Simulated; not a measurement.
# Charge state 0 of V_B-H2 in BP (F-43m), part 2 of 2

One charge state (0) of a complex in BP (F-43m), run in a cell of 64 host atoms with 1 B taken out and 2 H put in.

Plane-wave PAW DFT, LDA; relaxation and single points of a defect supercell.

So far. Step 2 (Relaxation, LDA): Neighbours of the added atoms: H64: P8 1.41, H65 1.51, P53 2.17 Å; H65: P31 1.41, H64 1.51, P46 2.17 Å.

### Step 3. Levels and charges at this geometry

Level of this step: plane-wave PAW DFT, LDA; single point of a neutral defect supercell on the structure relaxed with LDA.

Defect states can disperse in a cell of this size, so the energy is taken again at a 2×2×2 shifted mesh, on the relaxed structure. This run also reports how far each state near the gap is spread, and the spin density at the nuclei.

The sampling is now a 2×2×2 shifted mesh.

The input, q0_M1.point/input.yaml:

```yaml
crystal:
  checkpoint: "../q0_M1.relax_smeared.run"
  host: checkpoint
basis:
  ecutwfc: 420
  xc_grid: 2
hamiltonian:
  xc: lda
kpoints:
  mp_grid: { grid: [2, 2, 2], shift: [0.5, 0.5, 0.5] }
magnetization:
  spin_polarized: true
  initial_magnetization: 1
  spin_locking: { lock_magnetization: hard }
scf:
  occupations: { method: fermi_dirac, width: 0.01 }
  max_iter: 60
output:
  forces: true
  eigenvalues: true
  charged_corrections:
    epsilon: 9.3
    static_epsilon: 9.45
    defect_position: [0.5, 0.5, 0.5]
  eigenstates: { localisation: true }
  populations: true
  efg: {}
checkpoint:
  write: "../q0_M1.point.run"
  compress: false
  write_wavefunctions: false
  write_every: 100000
```

Launch:

```sh
$ dft run input.yaml --threads 4 --pin off --max-ram 7536MiB --backend cpu --events-out ev --progress --plain --runs-dir out
```

Numbers of over 12 decimals in the logs are rounded to 6 here.

What it wrote:

```text
[...]
Warning: the atoms were moved onto the symmetric positions of the space group found under crystal.symmetry.tolerance 1.0e-5 (fractional; [...]
crystal.checkpoint: the structure is that of <dir>, a `relax` run, at its step 16: its result, under lda at a charge of 0 e; 65 atoms read, 0 with a starting moment; no density is read with it (checkpoint.read); crystal.structure_sha256 for this input is
[...]
Crystal: 65 atoms, lattice volume = 724.303 Å³
Basis set: ecut = 420 eV, 14147 PW (Γ), exchange–correlation on 128×128×128 points (8 copies of the dense FFT grid, shifted against one another)
Bands: 193, of which v1, the nominal top of the filled ones, is band 128 counted from 1 (127 counted from 0)
Symmetry: 2 space group operations
[...]
k-points: 2 of 8 (time reversal used)
[...]
Starting moments: Σ|m| = 1 μB on 65 of 65 sites
[...]
SCF iter   1: F=—  HF=-27956.934282 eV  |F-HF|=—  |Δ(HF+E_count)|=         —  Δρ=4.79e-2 (↑4.77e-2 ↓4.79e-2)  dr2=7.19e1  dr2_m=5.09e-2  M=1.000 μB ∫|m|=1.001 μB  β_m=0.30  ethr=3.10e-3  ⟨swp⟩=6.0  Hψ=3554  notcnv=0  defer=192
[...]
SCF iter   8: F=-27930.600684 eV  HF=-27930.600684 eV  |F-HF|=5.73e-9  |Δ(HF+E_count)|=   1.20e-7  Δρ=1.01e-6 (↑9.96e-7 ↓1.01e-6)  dr2=3.39e-8  dr2_m=1.13e-10  M=1.000 μB ∫|m|=1.016 μB  ethr=3.92e-11  ⟨swp⟩=16.8  Hψ=5400  notcnv=0
SCF 1 converged in 8 iterations: F = -27930.600684 eV  dr2 = 3.39e-8
[...]
SCF converged after 8 iterations
Stability checked in part: among states of this total moment the steps that led to this state did not find it unstable. No probe was made; neither looks for a lower state of another moment (fixed_total_moment; see scf.lower_state_search)
Magnetization: 1.0000 μB (128.0000 up, 127.0000 down)
Absolute magnetization: 1.0172 μB (∫|ρ↑−ρ↓|, with the PAW one-centre terms)
[...]
Per-site moments (μB) at R_I (Å): [(0.00239133, 0.801422), (0.000679208, 0.800263), (0.00129313, 0.801042), [... 62 left out ...]
Free energy (F): -27930.600684 eV
[...]
Internal energy: -27930.600684 eV  (E = F + TS)
E sigma→0 (E₀):  -27930.600684 eV
Fermi energy:    9.678483 (↑ 10.324402, ↓ 9.471547) eV
[...]
--- Forces (eV/Å), atoms counted from 1 ---
  atom   1  B      0.03249882     0.00000000     0.00000000
  atom   2  B      0.10683689     0.00175357    -0.00714735
  [... 5 atoms left out ...]
  atom   8  P     -0.23680265     0.02930027     0.19221470
  [... 3 atoms left out ...]
  atom  12  B      0.02716031    -0.07757387    -0.01608441
  [... 15 atoms left out ...]
  atom  28  B      0.02716031     0.07757387     0.01608441
  [... 2 atoms left out ...]
  atom  31  P     -0.23680265    -0.02930027    -0.19221470
  [... 10 atoms left out ...]
  atom  42  B      0.11449201     0.02503585     0.01152018
  [... 3 atoms left out ...]
  atom  46  P     -0.23526332    -0.25405581    -0.28012357
  [... 3 atoms left out ...]
  atom  50  B      0.11449201    -0.02503585    -0.01152018
  [... 2 atoms left out ...]
  atom  53  P     -0.23526332     0.25405581     0.28012357
  [... 10 atoms left out ...]
  atom  64  H      0.34815040     0.19354252    -0.25023171
  atom  65  H      0.34815040    -0.19354252     0.25023171
  max |Σ_I F_I| component: 1.49e-5 eV/Å
--- PAW observables at the nuclei: V_zz in 10²¹ V/m², potentials from the cell's mean, atoms counted from 1 ---
  [... 14 lines on atoms farther from the defect left out ...]
  atom   8  P  V_zz =    +0.699240   η = 0.6958   by run symmetry: allowed
            electrostatic potential = -1496.407682 V   contact ρ = 15875.586165 e/Å³   contact ρ_s (e/Å³): all electrons -0.011675, valence -0.008283
  [... 6 lines on atoms farther from the defect left out ...]
  atom  12  B  V_zz =    +0.147065   η = 0.4471   by run symmetry: allowed
[...]
atom  28  B  V_zz =    +0.147065   η = 0.4471   by run symmetry: allowed
[...]
atom  31  P  V_zz =    +0.699240   η = 0.6958   by run symmetry: allowed
[...]
atom  42  B  V_zz =    +0.162951   η = 0.6539   by run symmetry: allowed
[...]
atom  46  P  V_zz =    -1.898386   η = 0.5788   by run symmetry: allowed
[...]
atom  50  B  V_zz =    +0.162951   η = 0.6539   by run symmetry: allowed
[...]
atom  53  P  V_zz =    -1.898386   η = 0.5788   by run symmetry: allowed
[...]
atom  64  H  V_zz =    +1.616924   η = 0.0786   by run symmetry: allowed
[...]
atom  65  H  V_zz =    +1.616924   η = 0.0786   by run symmetry: allowed
[...]
--- Band table (eV) ---
[...]
[... further k-points left out ...]
--- Löwdin populations: 65 sites ---
  site symbol       q [e]    m [muB]
     0      B      3.7063     0.0037
     1      B      3.7100     0.0014
  [... 5 atoms left out ...]
     7      P      4.2977     0.0106
  [... 3 atoms left out ...]
    11      B      3.7144     0.0128
  [... 15 atoms left out ...]
    27      B      3.7144     0.0128
  [... 2 atoms left out ...]
    30      P      4.2977     0.0106
  [... 10 atoms left out ...]
    41      B      3.7030     0.0206
  [... 3 atoms left out ...]
    45      P      4.5313     0.2680
  [... 3 atoms left out ...]
    49      B      3.7030     0.0206
  [... 2 atoms left out ...]
    52      P      4.5313     0.2680
  [... 10 atoms left out ...]
    63      H      0.9886     0.0020
    64      H      0.9886     0.0020
  spilling = 0.008108 (of n_electrons = 255.000000)
```

Elapsed: 40 s, on 4 threads of Arm Neoverse V1, shared host; peak memory 2.7 GiB.

Under LDA at a 2×2×2 shifted mesh the largest force component on this structure is 0.35 eV/Å, so it isn't at rest in these settings.

States next to the filling edge at the first k-point, on the run's own zero (eigenstates.tsv). The participation number counts the atoms that a state is spread over, of 65; bands count from 0.

| spin | band | energy (eV) | occupation | participation | largest share on | share |
| --- | --- | --- | --- | --- | --- | --- |
| down | 121 | 8.030 | 1.00 | 45.2 | B1 | 0.06 |
| down | 122 | 8.076 | 1.00 | 49.0 | B1 | 0.05 |
| down | 123 | 8.234 | 1.00 | 54.7 | B9 | 0.02 |
| down | 124 | 8.637 | 1.00 | 48.2 | P46 | 0.05 |
| down | 125 | 8.710 | 1.00 | 53.4 | P53 | 0.04 |
| down | 126 | 9.284 | 1.00 | 26.5 | P53 | 0.12 |
| down | 127 | 9.907 | 0.00 | 13.4 | P46 | 0.19 |
| down | 128 | 10.972 | 0.00 | 59.9 | P8 | 0.04 |
| down | 129 | 11.029 | 0.00 | 61.0 | B4 | 0.03 |
| down | 130 | 11.045 | 0.00 | 60.9 | B3 | 0.02 |
| down | 131 | 11.475 | 0.00 | 63.6 | P32 | 0.02 |
| up | 122 | 8.050 | 1.00 | 48.2 | B1 | 0.05 |
| up | 123 | 8.217 | 1.00 | 54.8 | B9 | 0.02 |
| up | 124 | 8.575 | 1.00 | 44.7 | P46 | 0.06 |
| up | 125 | 8.671 | 1.00 | 51.9 | P53 | 0.04 |
| up | 126 | 9.175 | 1.00 | 33.6 | P53 | 0.09 |
| up | 127 | 9.698 | 1.00 | 14.9 | P46 | 0.18 |
| up | 128 | 10.956 | 0.00 | 60.0 | P8 | 0.04 |
| up | 129 | 11.017 | 0.00 | 61.2 | B4 | 0.03 |
| up | 130 | 11.033 | 0.00 | 61.0 | B3 | 0.02 |
| up | 131 | 11.460 | 0.00 | 63.6 | P32 | 0.02 |
| up | 132 | 11.557 | 0.00 | 63.0 | P61 | 0.02 |

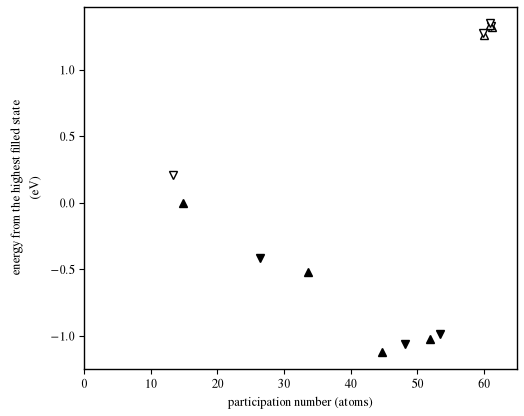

States next to the filling edge at the first k-point: energy against spread. Filled marks are occupied, open marks empty; triangles up and down are the spins.

Valence electrons by atom (Löwdin), nearest atoms first, with the excess over far atoms of the same element, which can also hold differences between inequivalent host sites (the log counts sites from 0):

```csv
atom,distance from the centre (Å),electrons,excess
H65,0.79,0.989,-
H64,0.80,0.989,-
P53,2.05,4.531,0.310
P46,2.05,4.531,0.310
P31,2.11,4.298,0.076
P8,2.12,4.298,0.076
B50,3.17,3.703,-0.008
B42,3.17,3.703,-0.008
```

The largest moments in the atoms' spheres: P53 0.08, P46 0.08, B50 0.02, B42 0.02, B33 0.01, P54 0.01 μB.

Contact couplings A = (2/3) μ0 ge μB gN μN ρs / (2S h), for each element's most abundant magnetic isotope:

```csv
atom,isotope,distance from the centre (Å),contact spin density (e/Å³),A (MHz)
P46,31P,2.05,0.872,234.1
P53,31P,2.05,0.872,234.1
P45,31P,4.89,0.112,29.9
P54,31P,4.89,0.112,29.9
P47,31P,4.92,0.0955,25.6
P56,31P,4.92,0.0955,25.6
P48,31P,4.90,0.0947,25.4
P55,31P,4.90,0.0947,25.4
P37,31P,3.73,0.0363,9.7
P61,31P,3.72,0.0363,9.7
```

### Step 4. One more run at this charge

The first relaxation is repeated from another random start, with a change in its input.

The input, q0_M1.try0/input.yaml:

```yaml
crystal:
  lattice:
    - [8.98063008, 0.0, 0.0]
    - [0.0, 0.0, -8.98063008]
    - [0.0, 8.98063008, 0.0]
  atoms:
    - { symbol: B, position: [0.0, 0.0, 0.0] }
    - { symbol: B, position: [0.0, 0.25, 0.25] }
[... 5 atom lines left out ...]
    - { symbol: P, position: [0.375, 0.375, 0.375] }
[... 10 atom lines left out ...]
    - { symbol: B, position: [0.25, 0.5, 0.25] }
[... 7 atom lines left out ...]
    - { symbol: B, position: [0.25, 0.5, 0.75] }
[... 3 atom lines left out ...]
    - { symbol: P, position: [0.375, 0.625, 0.625] }
[... 10 atom lines left out ...]
    - { symbol: B, position: [0.5, 0.25, 0.75] }
[... 1 atom line left out ...]
    - { symbol: B, position: [0.75, 0.25, 0.5] }
[... 1 atom line left out ...]
    - { symbol: P, position: [0.625, 0.375, 0.625] }
[... 3 atom lines left out ...]
    - { symbol: B, position: [0.5, 0.75, 0.25] }
    - { symbol: B, position: [0.75, 0.5, 0.25] }
[... 1 atom line left out ...]
    - { symbol: P, position: [0.625, 0.625, 0.375] }
[... 10 atom lines left out ...]
    - { symbol: H, position: [0.466325, 0.466325, 0.466325] }
    - { symbol: H, position: [0.466325, 0.533675, 0.533675] }
  host:
    repeats: [2, 2, 2]
    atoms:
      - { symbol: B, position: [0.0, 0.0, 0.0] }
      - { symbol: B, position: [0.0, 0.5, 0.5] }
      # ... 6 more atoms of the perfect host
basis:
  ecutwfc: 420
  xc_grid: 2
hamiltonian:
  xc: lda
kpoints:
  mp_grid: { grid: [1, 1, 1] }
magnetization:
  spin_polarized: true
  initial_magnetization: 1
  spin_locking: { lock_magnetization: hard }
scf:
  occupations: { method: fermi_dirac, width: 0.01 }
  max_iter: 60
output:
  forces: true
  charged_corrections:
    epsilon: 9.3
    static_epsilon: 9.45
    defect_position: [0.5, 0.5, 0.5]
relax:
  f_tol: 0.01
  max_steps: 40
  random_displacement: { amplitude: 0.05, seed: 9991 }
  constraints:
    - { sites: [0, 1, 2, 3, 4, 5, 6, 8, 9, 10, 12, 13, 14, 15, 16, 17, 19, 20, 21, 22, 23, 24, 25, 28, 29, 31, 32, 34, 35, 36, 37, 38, 39, 40, 42, 44, 46, 47, 48, 51, 53, 54, 55, 59, 60, 61, 62], fix: xyz }
```

What it wrote:

```text
[...]
Crystal: 65 atoms, lattice volume = 724.303 Å³
Basis set: ecut = 420 eV, 14147 PW (Γ), exchange–correlation on 128×128×128 points (8 copies of the dense FFT grid, shifted against one another)
Bands: 193, of which v1, the nominal top of the filled ones, is band 128 counted from 1 (127 counted from 0)
Symmetry: 1 space group operations
k-points: 1
[...]
Starting moments: Σ|m| = 1 μB on 65 of 65 sites
[...]
SCF iter   1: F=—  HF=-27949.547213 eV  |F-HF|=—  |Δ(HF+E_count)|=         —  Δρ=4.90e-2 (↑4.90e-2 ↓4.88e-2)  dr2=7.54e1  dr2_m=4.47e-2  M=1.000 μB ∫|m|=1.008 μB  β_m=0.30  ethr=3.10e-3  ⟨swp⟩=7.0  Hψ=1900  notcnv=0  defer=56
[...]
SCF iter   8: F=-27921.820596 eV  HF=-27921.820597 eV  |F-HF|=3.92e-7  |Δ(HF+E_count)|=   1.01e-6  Δρ=3.64e-6 (↑2.93e-6 ↓3.64e-6)  dr2=5.62e-7  dr2_m=5.98e-9  M=1.000 μB ∫|m|=1.073 μB  ethr=9.80e-10  ⟨swp⟩=4.0  Hψ=973  notcnv=0
SCF 1 converged in 8 iterations: F = -27921.820596 eV  dr2 = 5.62e-7
[...]
relax step   1: F+E_penalty+E_count = -27921.82059618 eV  Δ(F+E_penalty+E_count) = +0.000e0 eV  max|allowed force component| = 3.588e0 eV/Å  Δτ_max = 0.0000 Å  (8 SCF iters, dr2 threshold 2.50e-6 eV, accepted)
[...]
relax step   2: F+E_penalty+E_count = -27923.40735294 eV  Δ(F+E_penalty+E_count) = -1.587e0 eV  max|allowed force component| = 1.485e0 eV/Å  Δτ_max = 0.1976 Å  (5 SCF iters, dr2 threshold 1.00e-4 eV, accepted)
[...]
[... 7 atoms left out ...]
  atom  27  B      0.00115828    -0.00081247     0.00100756
  [... 3 atoms left out ...]
  atom  31  P     -0.00458688     0.00023452    -0.00510825
  [... 10 atoms left out ...]
  atom  42  B      0.00709191     0.00229707     0.00263396
  [... 1 atom left out ...]
  atom  44  B      0.00148228     0.00483728     0.00041979
  [... 1 atom left out ...]
  atom  46  P     -0.00011476     0.00196477     0.00536297
  [... 6 atoms left out ...]
  atom  53  P      0.00210181    -0.00404088    -0.00223837
  [... 10 atoms left out ...]
  atom  64  H     -0.00008413     0.00050201    -0.00060473
  atom  65  H     -0.00111260     0.00197801    -0.00033890
  max |Σ_I F_I| component: 8.69e-7 eV/Å
--- Band table (eV) ---
[...]
--- Relaxed structure (7 steps of the walk, 7 accepted, 0 SCFs on fresh bases) ---
  F+E_penalty+E_count = -27923.90275420 eV   max|allowed force component| = 9.296e-3 eV/Å
  atoms:
    - { symbol: B, position: [0.0, 0.0, 0.0] }
    - { symbol: B, position: [0.0, 0.250000, 0.250000] }
    [... 5 atoms left out ...]
    - { symbol: P, position: [0.365808, 0.365151, 0.362113] }
    [... 10 atoms left out ...]
    - { symbol: B, position: [0.246992, 0.500704, 0.247087] }
    [... 7 atoms left out ...]
    - { symbol: B, position: [0.246993, 0.499278, 0.752914] }
    [... 3 atoms left out ...]
    - { symbol: P, position: [0.365843, 0.634807, 0.637870] }
    [... 10 atoms left out ...]
    - { symbol: B, position: [0.499305, 0.250243, 0.749647] }
    [... 1 atom left out ...]
    - { symbol: B, position: [0.751277, 0.248935, 0.500166] }
    [... 1 atom left out ...]
    - { symbol: P, position: [0.633000, 0.369598, 0.629952] }
    [... 6 atoms left out ...]
    - { symbol: P, position: [0.632968, 0.630392, 0.370063] }
    [... 10 atoms left out ...]
    - { symbol: H, position: [0.471708, 0.457150, 0.430402] }
    - { symbol: H, position: [0.471719, 0.542861, 0.569467] }
[key lines of the parts left out:]
SCF converged after 6 iterations
Magnetization: 1.0000 μB (128.0000 up, 127.0000 down)
Free energy (F): -27923.902754 eV
Fermi energy:    10.086191 (↑ 10.250523, ↓ 9.954661) eV
```

The job ended after 34 s (4 threads; peak memory 1 GiB).

The run converged with other settings, drawn as a test and not checked for convergence; the results below rest on the first set.

What was changed: neighbours alone relax (within 3.6 A).

Its energy stands 0.063 eV above that of the sound run.

From the caveats of place-levels on the LDA run of this state at a 2×2×2 shifted mesh, each cut to its opening words:

- charge 0 (1 μB): its moments are held at its close (magnetization.spin_locking), by a field of 0.019 eV a Bohr magneton, and its energy and levels are of the state that this [...]

### Step 5. Results

```json
{
  "charge": "0",
  "total moment": "1.00 μB, locked in the input",
  "energy gained in the first finished relaxation of this state as set up": "3.46 eV, from the start as set up",
  "largest displacement from the places given at the start": "0.37 Å",
  "atoms nearest to the centre": "H 0.79, H 0.80, P 2.05, P 2.05, P 2.11, P 2.12 Å",
  "states at the filling edge": "highest filled above lowest empty"
}
```

At charge 0 the cell relaxes by 3.46 eV from its start (a figure that depends in part on that start) in its first finished relaxation; after the last one (LDA) atoms stand up to 0.37 Å from the places given at the start. place-levels (LDA) holds charge 0 at 1 μB, and puts (0/−1) at 0.58 eV above the valence top, with a gap of 1.14 eV. The energy fell by 3.457 eV from the randomly displaced start; against the sites as typed, H65 ends farthest off, by 0.37 Å, once the mean shift is taken out. Under LDA at a 2×2×2 shifted mesh, the highest filled level lies above the lowest empty one, over k-points or spin channels, under a smearing of 0.01 eV. Limits: the images are only 9.0 Å apart; LDA makes the gap too small and tends to spread out bound carriers; force components of up to 0.35 eV/Å remain in a run at the final settings.

[Logs are printed without paths, hosts, clocks, repeated set-up lines and the standing remarks that a program may print on its own settings, such as how far it seeks lower states.]

[Hosts, paths, dates, database ids (printed as entryN), source tags and the programs' standing remarks are cut or masked in the printed files.]

[A defect's name tells the site on which it was built; relaxed atoms can leave that site.]

[For some hosts the program warned that the k-mesh of the response run may be too coarse for force constants and the static dielectric constant; such warnings are not shown here.]
